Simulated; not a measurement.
**CH₂Ga (quartet): PBE, r2SCAN, PBE0, B3LYP, wB97M-V, B2PLYP over vertical spin and charge gaps, cc-pVTZ**

How well do these functionals follow the top wave-function level for CH₂Ga (quartet) over vertical spin and charge gaps?

Computed with an electronic-structure code, Gaussian basis. Level: cc-pVTZ, all electrons in the functionals, frozen cores in the correlation of double hybrids and RPA.

Plan: PBE, r2SCAN, PBE0, B3LYP, wB97M-V, B2PLYP, at charge 0, quartet; charge 0, doublet; charge 0, sextet; charge 1, triplet; charge 1, quintet.

8 further runs of the same task are left out: 3 for a known fault of the program, 5 set aside as unsound or not needed.

## 1. The system

The geometry is a PBE0/def2-TZVP stationary point (not a proven minimum). No spin-orbit coupling is included. The filled d shell of Ga may be among the frozen orbitals whatever the setting's name suggests; the logs give the count.

4 atoms, charge 0, spin multiplicity 4.

Atoms are counted from 1 here; the program's logs count them from 0.

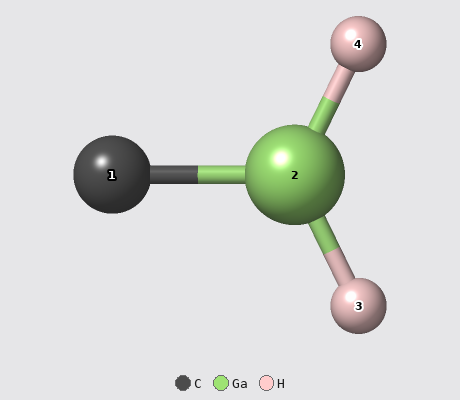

The structure; carbon dark grey, gallium green, hydrogen pink; atoms are numbered from 1 in the order of the file.

No dispersion term is added; wB97M-V holds VV10 nonlocal correlation. B3LYP takes the VWN-RPA correlation.

The geometry shown and the zero of energy belong to the point charge 0, quartet. The yardstick, UCCSDT(Q), and other wave-function levels (R restricted, U unrestricted, valence and pair active spaces) come from earlier runs.

## 2. PBE, charge 0, quartet

in.yaml

```yaml
crystal:
  periodic: [false, false, false]
  atoms:
    - {symbol: C, position_ang: [0.000000, 0.000000, 1.687532]}
    - {symbol: Ga, position_ang: [0.000000, 0.000000, -0.263371]}
    - {symbol: H, position_ang: [0.000000, -1.404653, -0.945221]}
    - {symbol: H, position_ang: [0.000000, 1.404653, -0.945221]}
basis:
  gaussian: {orbitals: cc-pVTZ}
magnetization: {spin_polarized: true, initial_magnetization: 3}
hamiltonian: {xc: {name: PBE}}
output: {orbitals: {seedname: orbitals}}
```

Run with:

```
dft run in.yaml --threads 2 --pin off --events-out ev --progress --plain --max-ram 15360MiB --backend cuda --devices 0, --max-vram 18GiB
```

The log of the run, cut to the lines that bear on the results:

```text
Functional definition: PBE
  name "PBE"
  cite "Perdew, Burke & Ernzerhof, Phys. Rev. Lett. 77, 3865 (1996) doi:10.1103/PhysRevLett.77.3865"
  parent pbe
[...]
647 factors; their error is unknown
[...]
mean field -53433.10851363 eV, -1963.6305196142 hartree, gradient 2.3e-5 eV, S^2 3.752535; 0 other end points of the search recorded, 0 dependent functions left out
reference -53433.10855473 eV, -1963.6305211244 hartree; 21, 18 occupied and 80, 83 virtual orbitals, 647 factors
Total energy: -53433.10855473 eV, -1963.6305211244 hartree
```

Run time: 2.1 s. Hardware: 1 × H100 (card shared with other runs) with 2 threads of AMD EPYC 7R13, shared host; peak host memory 0.77 GiB.

From the report: ⟨S²⟩ of the determinant 3.753 (pure quartet: 3.75).

## 3. PBE, charge 0, doublet

Changes to in.yaml since step 2:

```diff
@@ -9,3 +9,3 @@
   gaussian: {orbitals: cc-pVTZ}
-magnetization: {spin_polarized: true, initial_magnetization: 3}
+magnetization: {spin_polarized: true, initial_magnetization: 1}
 hamiltonian: {xc: {name: PBE}}
```

The command is unchanged.

The log of the run, cut to the lines that bear on the results:

```text
Functional definition: PBE
  name "PBE"
  cite "Perdew, Burke & Ernzerhof, Phys. Rev. Lett. 77, 3865 (1996) doi:10.1103/PhysRevLett.77.3865"
  parent pbe
[...]
647 factors; their error is unknown
[...]
mean field -53432.95232807 eV, -1963.6247799008 hartree, gradient 1.6e-5 eV, S^2 1.335787; 22 other end points of the search recorded, 0 dependent functions left out
reference -53432.95236771 eV, -1963.6247813575 hartree; 20, 19 occupied and 81, 82 virtual orbitals, 647 factors
Total energy: -53432.95236771 eV, -1963.6247813575 hartree
```

Wall time 4.3 s (1 × H100 (card shared with other runs) with 2 threads of AMD EPYC 7R13, shared host); peak host memory 0.78 GiB.

From the report: ⟨S²⟩ of the determinant 1.336 (pure doublet: 0.75). The determinant is far from a pure spin state, so its energy mixes those of several spin states (harmless only where they are near-degenerate, as at dissociation).

From charge 0, quartet: +15.1 kJ/mol.

## 4. PBE, charge 0, sextet

Changes to in.yaml since step 3:

```diff
@@ -9,3 +9,3 @@
   gaussian: {orbitals: cc-pVTZ}
-magnetization: {spin_polarized: true, initial_magnetization: 1}
+magnetization: {spin_polarized: true, initial_magnetization: 5}
 hamiltonian: {xc: {name: PBE}}
```

Same command.

The log of the run, cut to the lines that bear on the results:

```text
Functional definition: PBE
  name "PBE"
  cite "Perdew, Burke & Ernzerhof, Phys. Rev. Lett. 77, 3865 (1996) doi:10.1103/PhysRevLett.77.3865"
  parent pbe
[...]
647 factors; their error is unknown
[...]
mean field -53427.50010120 eV, -1963.4244142588 hartree, gradient 4.3e-5 eV, S^2 8.757523; 9 other end points of the search recorded, 0 dependent functions left out
reference -53427.50014734 eV, -1963.4244159546 hartree; 22, 17 occupied and 79, 84 virtual orbitals, 647 factors
Total energy: -53427.50014734 eV, -1963.4244159546 hartree
```

Wall time 2.6 s (1 × H100 (card shared with other runs) with 2 threads of AMD EPYC 7R13, shared host); peak host memory 0.77 GiB.

From the report: ⟨S²⟩ of the determinant 8.758 (pure sextet: 8.75).

From charge 0, quartet: +541.1 kJ/mol.

## 5. PBE, charge 1, triplet

Changes to in.yaml since step 4:

```diff
@@ -9,3 +9,4 @@
   gaussian: {orbitals: cc-pVTZ}
-magnetization: {spin_polarized: true, initial_magnetization: 5}
+total_charge: 1
+magnetization: {spin_polarized: true, initial_magnetization: 2}
 hamiltonian: {xc: {name: PBE}}
```

The command is unchanged.

The log of the run, cut to the lines that bear on the results:

```text
Functional definition: PBE
  name "PBE"
  cite "Perdew, Burke & Ernzerhof, Phys. Rev. Lett. 77, 3865 (1996) doi:10.1103/PhysRevLett.77.3865"
  parent pbe
[...]
647 factors; their error is unknown
[...]
mean field -53423.93286609 eV, -1963.2933207866 hartree, gradient 2.4e-5 eV, S^2 2.038281; 7 other end points of the search recorded, 0 dependent functions left out
reference -53423.93290615 eV, -1963.2933222586 hartree; 20, 18 occupied and 81, 83 virtual orbitals, 647 factors
Total energy: -53423.93290615 eV, -1963.2933222586 hartree
```

Run time: 2.3 s. Hardware: 1 × H100 (card shared with other runs) with 2 threads of AMD EPYC 7R13, shared host; peak host memory 0.78 GiB.

From the report: ⟨S²⟩ of the determinant 2.038 (pure triplet: 2.00).

From charge 0, quartet: +885.3 kJ/mol.

## 6. PBE, charge 1, quintet

Changes to in.yaml since step 5:

```diff
@@ -10,3 +10,3 @@
 total_charge: 1
-magnetization: {spin_polarized: true, initial_magnetization: 2}
+magnetization: {spin_polarized: true, initial_magnetization: 4}
 hamiltonian: {xc: {name: PBE}}
```

Same command.

The log of the run, cut to the lines that bear on the results:

```text
Functional definition: PBE
  name "PBE"
  cite "Perdew, Burke & Ernzerhof, Phys. Rev. Lett. 77, 3865 (1996) doi:10.1103/PhysRevLett.77.3865"
  parent pbe
[...]
647 factors; their error is unknown
[...]
mean field -53421.72254030 eV, -1963.2120928120 hartree, gradient 3.0e-5 eV, S^2 6.011690; 3 other end points of the search recorded, 0 dependent functions left out
reference -53421.72258419 eV, -1963.2120944250 hartree; 21, 17 occupied and 80, 84 virtual orbitals, 647 factors
Total energy: -53421.72258419 eV, -1963.2120944250 hartree
```

Run time: 2.2 s. Hardware: 1 × H100 (card shared with other runs) with 2 threads of AMD EPYC 7R13, shared host; peak host memory 0.77 GiB.

From the report: ⟨S²⟩ of the determinant 6.012 (pure quintet: 6.00).

From charge 0, quartet: +1098.6 kJ/mol.

## 7. r2SCAN, charge 0, quartet

Changes to in.yaml since step 6:

```diff
@@ -9,5 +9,3 @@
   gaussian: {orbitals: cc-pVTZ}
-total_charge: 1
-magnetization: {spin_polarized: true, initial_magnetization: 4}
-hamiltonian: {xc: {name: PBE}}
-output: {orbitals: {seedname: orbitals}}
+magnetization: {spin_polarized: true, initial_magnetization: 3}
+hamiltonian: {xc: {name: r2SCAN}}
```

Launched as before.

The log of the run, cut to the lines that bear on the results:

```text
Functional definition: r2SCAN
  name "r2SCAN"
  cite "Furness, Kaplan, Ning, Perdew & Sun, J. Phys. Chem. Lett. 11, 8208 (2020) doi:10.1021/acs.jpclett.0c02405"
  cite "Furness, Kaplan, Ning, Perdew & Sun, J. Phys. Chem. Lett. 11, 9248 (2020) doi:10.1021/acs.jpclett.0c03077"
  parent r2scan
[...]
647 factors; their error is unknown
[...]
mean field -53441.96628383 eV, -1963.9560366650 hartree, gradient 2.4e-5 eV, S^2 3.754659; 0 other end points of the search recorded, 0 dependent functions left out
reference -53441.96629876 eV, -1963.9560372137 hartree; 21, 18 occupied and 80, 83 virtual orbitals, 647 factors
Total energy: -53441.96629876 eV, -1963.9560372137 hartree
```

It took 1.9 s on 1 × H100 (card shared with other runs) with 2 threads of AMD EPYC 7R13, shared host; peak host memory 0.79 GiB.

From the report: ⟨S²⟩ of the determinant 3.755 (pure quartet: 3.75).

## 8. r2SCAN, charge 0, doublet

Changes to in.yaml since step 7:

```diff
@@ -9,3 +9,4 @@
   gaussian: {orbitals: cc-pVTZ}
-magnetization: {spin_polarized: true, initial_magnetization: 3}
+magnetization: {spin_polarized: true, initial_magnetization: 1}
 hamiltonian: {xc: {name: r2SCAN}}
+output: {forces: true}
```

Same command.

The log of the run:

```text
Functional definition: r2SCAN
  name "r2SCAN"
  cite "Furness, Kaplan, Ning, Perdew & Sun, J. Phys. Chem. Lett. 11, 8208 (2020) doi:10.1021/acs.jpclett.0c02405"
  cite "Furness, Kaplan, Ning, Perdew & Sun, J. Phys. Chem. Lett. 11, 9248 (2020) doi:10.1021/acs.jpclett.0c03077"
  parent r2scan
  parameter k0 = 0.174
  parameter k1 = 0.065
  parameter a1 = 4.9479
  exchange = r2scan_x(k0 = k0, k1 = k1, a1 = a1)
  correlation = r2scan_c
647 factors; their error is unknown
mean field evaluation 1: about -53439.9105 eV, gradient 1.9e1 eV
mean field evaluation 2: about -53438.2936 eV, gradient 2.6e1 eV
mean field evaluation 4: about -53441.3064 eV, gradient 2.1e0 eV
mean field evaluation 8: about -53441.3199 eV, gradient 1.8e-2 eV
mean field evaluation 16: about -53441.3199 eV, gradient 6.5e-5 eV
mean field evaluation 32: about -53441.6743 eV, gradient 1.1e-5 eV
mean field evaluation 64: about -53439.9313 eV, gradient 8.5e0 eV
mean field evaluation 96: about -53440.6310 eV, gradient 2.1e-5 eV
mean field evaluation 128: about -53441.3227 eV, gradient 6.1e0 eV
mean field evaluation 160: about -53441.5462 eV, gradient 1.7e0 eV
mean field -53441.67426844 eV, -1963.9453052973 hartree, gradient 1.1e-5 eV, S^2 1.468062; 17 other end points of the search recorded, 0 dependent functions left out
the calculation of the forces begins
reference -53441.67428321 eV, -1963.9453058401 hartree; 20, 19 occupied and 81, 82 virtual orbitals, 647 factors
WARN: the results are in doubt because the forces break the atoms' symmetry
Total energy: -53441.67428321 eV, -1963.9453058401 hartree
Atom 0 at     0.000000     0.000000     1.687532 Å, force     0.000000    -0.003492     0.182372 eV/Å
Atom 1 at     0.000000     0.000000    -0.263371 Å, force    -0.000000     0.037732    -0.082605 eV/Å
Atom 2 at     0.000000    -1.404653    -0.945221 Å, force     0.000000     0.101780    -0.055770 eV/Å
Atom 3 at     0.000000     1.404653    -0.945221 Å, force     0.000000    -0.136020    -0.043996 eV/Å
Dipole moment:    -0.000000    -0.015581    -0.289582 e Å
In doubt: the forces break the atoms' symmetry
```

Run time: 8 s. Hardware: 1 × H100 (card shared with other runs) with 2 threads of AMD EPYC 7R13, shared host; peak host memory 0.81 GiB.

From the report: ⟨S²⟩ of the determinant 1.468 (pure doublet: 0.75). The determinant is far from a pure spin state, so its energy mixes those of several spin states (harmless only where they are near-degenerate, as at dissociation). The program marks this result as in doubt; its last lines say why.

From charge 0, quartet: +28.2 kJ/mol.

## 9. r2SCAN, charge 0, sextet

Changes to in.yaml since step 8:

```diff
@@ -9,4 +9,3 @@
   gaussian: {orbitals: cc-pVTZ}
-magnetization: {spin_polarized: true, initial_magnetization: 1}
+magnetization: {spin_polarized: true, initial_magnetization: 5}
 hamiltonian: {xc: {name: r2SCAN}}
-output: {forces: true}
```

The command is unchanged.

The log of the run, cut to the lines that bear on the results:

```text
Functional definition: r2SCAN
  name "r2SCAN"
  cite "Furness, Kaplan, Ning, Perdew & Sun, J. Phys. Chem. Lett. 11, 8208 (2020) doi:10.1021/acs.jpclett.0c02405"
  cite "Furness, Kaplan, Ning, Perdew & Sun, J. Phys. Chem. Lett. 11, 9248 (2020) doi:10.1021/acs.jpclett.0c03077"
  parent r2scan
[...]
647 factors; their error is unknown
[...]
mean field -53436.37035519 eV, -1963.7503900805 hartree, gradient 2.4e-5 eV, S^2 8.766206; 3 other end points of the search recorded, 0 dependent functions left out
reference -53436.37037144 eV, -1963.7503906777 hartree; 22, 17 occupied and 79, 84 virtual orbitals, 647 factors
Total energy: -53436.37037144 eV, -1963.7503906777 hartree
```

Wall time 3.3 s (1 × H100 (card shared with other runs) with 2 threads of AMD EPYC 7R13, shared host); peak host memory 0.8 GiB.

From the report: ⟨S²⟩ of the determinant 8.766 (pure sextet: 8.75).

From charge 0, quartet: +539.9 kJ/mol.

## 10. r2SCAN, charge 1, triplet

Changes to in.yaml since step 9:

```diff
@@ -9,3 +9,4 @@
   gaussian: {orbitals: cc-pVTZ}
-magnetization: {spin_polarized: true, initial_magnetization: 5}
+total_charge: 1
+magnetization: {spin_polarized: true, initial_magnetization: 2}
 hamiltonian: {xc: {name: r2SCAN}}
```

The command is unchanged.

The log of the run, cut to the lines that bear on the results:

```text
Functional definition: r2SCAN
  name "r2SCAN"
  cite "Furness, Kaplan, Ning, Perdew & Sun, J. Phys. Chem. Lett. 11, 8208 (2020) doi:10.1021/acs.jpclett.0c02405"
  cite "Furness, Kaplan, Ning, Perdew & Sun, J. Phys. Chem. Lett. 11, 9248 (2020) doi:10.1021/acs.jpclett.0c03077"
  parent r2scan
[...]
647 factors; their error is unknown
[...]
mean field -53432.59020756 eV, -1963.6114722173 hartree, gradient 3.0e-5 eV, S^2 2.032175; 6 other end points of the search recorded, 0 dependent functions left out
reference -53432.59022178 eV, -1963.6114727400 hartree; 20, 18 occupied and 81, 83 virtual orbitals, 647 factors
Total energy: -53432.59022178 eV, -1963.6114727400 hartree
```

It took 2.5 s on 1 × H100 (card shared with other runs) with 2 threads of AMD EPYC 7R13, shared host; peak host memory 0.8 GiB.

From the report: ⟨S²⟩ of the determinant 2.032 (pure triplet: 2.00).

From charge 0, quartet: +904.7 kJ/mol.

## 11. r2SCAN, charge 1, quintet

Changes to in.yaml since step 10:

```diff
@@ -10,3 +10,4 @@
 total_charge: 1
-magnetization: {spin_polarized: true, initial_magnetization: 2}
+magnetization: {spin_polarized: true, initial_magnetization: 4}
 hamiltonian: {xc: {name: r2SCAN}}
+output: {forces: true}
```

Same command.

The log of the run:

```text
Functional definition: r2SCAN
  name "r2SCAN"
  cite "Furness, Kaplan, Ning, Perdew & Sun, J. Phys. Chem. Lett. 11, 8208 (2020) doi:10.1021/acs.jpclett.0c02405"
  cite "Furness, Kaplan, Ning, Perdew & Sun, J. Phys. Chem. Lett. 11, 9248 (2020) doi:10.1021/acs.jpclett.0c03077"
  parent r2scan
  parameter k0 = 0.174
  parameter k1 = 0.065
  parameter a1 = 4.9479
  exchange = r2scan_x(k0 = k0, k1 = k1, a1 = a1)
  correlation = r2scan_c
647 factors; their error is unknown
mean field evaluation 1: about -53424.3272 eV, gradient 3.2e1 eV
mean field evaluation 2: about -53367.2953 eV, gradient 6.4e1 eV
mean field evaluation 4: about -53430.4503 eV, gradient 5.1e0 eV
mean field evaluation 8: about -53430.5235 eV, gradient 1.9e-1 eV
mean field evaluation 16: about -53430.5135 eV, gradient 1.1e-4 eV
mean field -53430.51354366 eV, -1963.5351562266 hartree, gradient 7.7e-6 eV, S^2 6.025470; 0 other end points of the search recorded, 0 dependent functions left out
the calculation of the forces begins
reference -53430.51355919 eV, -1963.5351567974 hartree; 21, 17 occupied and 80, 84 virtual orbitals, 647 factors
Total energy: -53430.51355919 eV, -1963.5351567974 hartree
Atom 0 at     0.000000     0.000000     1.687532 Å, force     0.000000     0.000000    -0.692831 eV/Å
Atom 1 at     0.000000     0.000000    -0.263371 Å, force     0.000000     0.000000     3.474844 eV/Å
Atom 2 at     0.000000    -1.404653    -0.945221 Å, force     0.000000    -0.907898    -1.391007 eV/Å
Atom 3 at     0.000000     1.404653    -0.945221 Å, force     0.000000     0.907898    -1.391007 eV/Å
Dipole moment:    -0.000000     0.000000    -0.515707 e Å
```

It took 1.8 s on 1 × H100 (card shared with other runs) with 2 threads of AMD EPYC 7R13, shared host; peak host memory 0.79 GiB.

From the report: ⟨S²⟩ of the determinant 6.025 (pure quintet: 6.00).

From charge 0, quartet: +1105.0 kJ/mol.

## 12. PBE0, charge 0, quartet

Changes to in.yaml since step 11:

```diff
@@ -9,5 +9,4 @@
   gaussian: {orbitals: cc-pVTZ}
-total_charge: 1
-magnetization: {spin_polarized: true, initial_magnetization: 4}
-hamiltonian: {xc: {name: r2SCAN}}
-output: {forces: true}
+magnetization: {spin_polarized: true, initial_magnetization: 3}
+hamiltonian: {xc: {name: PBE0}}
+output: {orbitals: {seedname: orbitals}}
```

Launched as before.

The log of the run, cut to the lines that bear on the results:

```text
Functional definition: PBE0
  name "PBE0"
  cite "Adamo & Barone, J. Chem. Phys. 110, 6158 (1999) doi:10.1063/1.478522"
  cite "Perdew, Burke & Ernzerhof, Phys. Rev. Lett. 77, 3865 (1996) doi:10.1103/PhysRevLett.77.3865"
  parent pbe
[...]
693 factors; their error is unknown
[...]
mean field -53434.48379236 eV, -1963.6810601753 hartree, gradient 9.3e-6 eV, S^2 3.752853; 0 other end points of the search recorded, 0 dependent functions left out
reference -53434.48382278 eV, -1963.6810612932 hartree; 21, 18 occupied and 80, 83 virtual orbitals, 693 factors
Total energy: -53434.48382278 eV, -1963.6810612932 hartree
```

Run time: 3.1 s. Hardware: 1 × H100 (card shared with other runs) with 2 threads of AMD EPYC 7R13, shared host; peak host memory 0.78 GiB.

From the report: ⟨S²⟩ of the determinant 3.753 (pure quartet: 3.75).

Orbitals, density, ELF and potential are computed afterwards from the orbital file.

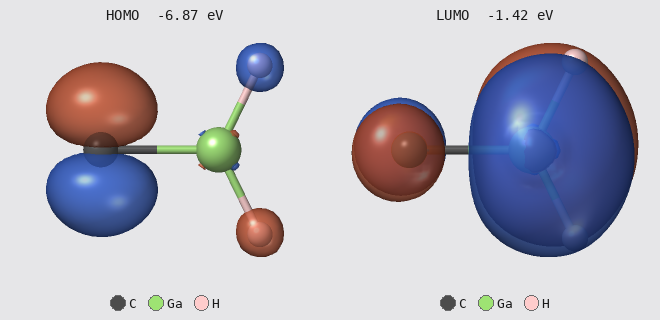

Frontier orbitals at PBE0/cc-pVTZ (alpha spin); each surface holds 70 % of the orbital's density, blue and red mark the sign.

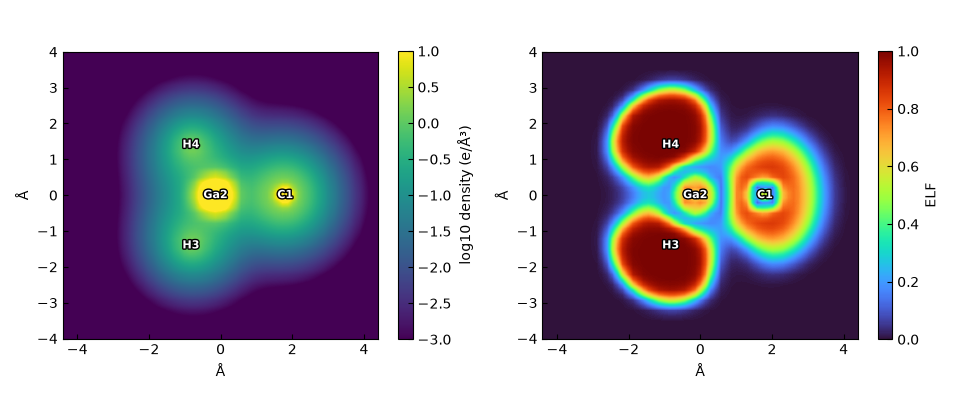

Density (left) and ELF (right) in a plane through or near 4 of the atoms.

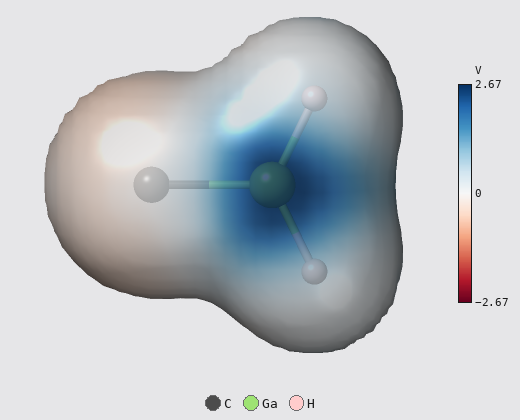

Electrostatic potential on the surface of density 0.002 e/bohr³; red is low, blue high. It runs from -0.49 V near C1 to 2.67 V near Ga2.

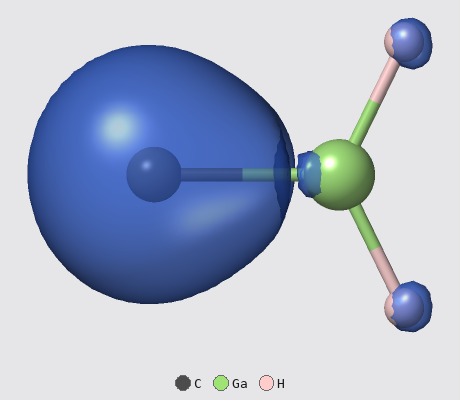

Spin density at ±0.05 e/Å³ (alpha excess blue, beta excess red).

## 13. PBE0, charge 0, doublet

Changes to in.yaml since step 12:

```diff
@@ -9,4 +9,4 @@
   gaussian: {orbitals: cc-pVTZ}
-magnetization: {spin_polarized: true, initial_magnetization: 3}
+magnetization: {spin_polarized: true, initial_magnetization: 1}
 hamiltonian: {xc: {name: PBE0}}
-output: {orbitals: {seedname: orbitals}}
+output: {forces: true, orbitals: {seedname: orbitals}}
```

Same command.

The log of the run, cut to the lines that bear on the results:

```text
Functional definition: PBE0
  name "PBE0"
  cite "Adamo & Barone, J. Chem. Phys. 110, 6158 (1999) doi:10.1063/1.478522"
  cite "Perdew, Burke & Ernzerhof, Phys. Rev. Lett. 77, 3865 (1996) doi:10.1103/PhysRevLett.77.3865"
  parent pbe
[...]
693 factors; their error is unknown
[...]
mean field -53434.23496680 eV, -1963.6719160045 hartree, gradient 1.3e-5 eV, S^2 1.386043; 6 other end points of the search recorded, 0 dependent functions left out
[...]
WARN: the results are in doubt because the forces break the atoms' symmetry
[...]
Total energy: -53434.23499638 eV, -1963.6719170916 hartree
Atom 0 at     0.000000     0.000000     1.687532 Å, force     0.000000    -0.006129     0.356962 eV/Å
Atom 1 at     0.000000     0.000000    -0.263371 Å, force    -0.000000     0.032751    -0.178924 eV/Å
Atom 2 at     0.000000    -1.404653    -0.945221 Å, force     0.000000     0.015338    -0.091225 eV/Å
Atom 3 at     0.000000     1.404653    -0.945221 Å, force     0.000000    -0.041961    -0.086812 eV/Å
Dipole moment:    -0.000000    -0.010921    -0.299012 e Å
In doubt: the forces break the atoms' symmetry
```

Wall time 2.4 s (1 × H100 (card shared with other runs) with 2 threads of AMD EPYC 7R13, shared host); peak host memory 0.79 GiB.

From the report: ⟨S²⟩ of the determinant 1.386 (pure doublet: 0.75). The determinant is far from a pure spin state, so its energy mixes those of several spin states (harmless only where they are near-degenerate, as at dissociation). The program marks this result as in doubt; its last lines say why.

From charge 0, quartet: +24.0 kJ/mol.

## 14. PBE0, charge 0, sextet

Changes to in.yaml since step 13:

```diff
@@ -9,4 +9,4 @@
   gaussian: {orbitals: cc-pVTZ}
-magnetization: {spin_polarized: true, initial_magnetization: 1}
+magnetization: {spin_polarized: true, initial_magnetization: 5}
 hamiltonian: {xc: {name: PBE0}}
-output: {forces: true, orbitals: {seedname: orbitals}}
+output: {orbitals: {seedname: orbitals}}
```

Same command.

The log of the run, cut to the lines that bear on the results:

```text
Functional definition: PBE0
  name "PBE0"
  cite "Adamo & Barone, J. Chem. Phys. 110, 6158 (1999) doi:10.1063/1.478522"
  cite "Perdew, Burke & Ernzerhof, Phys. Rev. Lett. 77, 3865 (1996) doi:10.1103/PhysRevLett.77.3865"
  parent pbe
[...]
693 factors; their error is unknown
[...]
mean field -53428.75283481 eV, -1963.4704513700 hartree, gradient 2.2e-5 eV, S^2 8.763621; 1 other end points of the search recorded, 0 dependent functions left out
reference -53428.75286945 eV, -1963.4704526427 hartree; 22, 17 occupied and 79, 84 virtual orbitals, 693 factors
Total energy: -53428.75286945 eV, -1963.4704526427 hartree
```

Run time: 2 s. Hardware: 1 × H100 (card shared with other runs) with 2 threads of AMD EPYC 7R13, shared host; peak host memory 0.78 GiB.

From the report: ⟨S²⟩ of the determinant 8.764 (pure sextet: 8.75).

From charge 0, quartet: +553.0 kJ/mol.

[end of part 1 of 3]
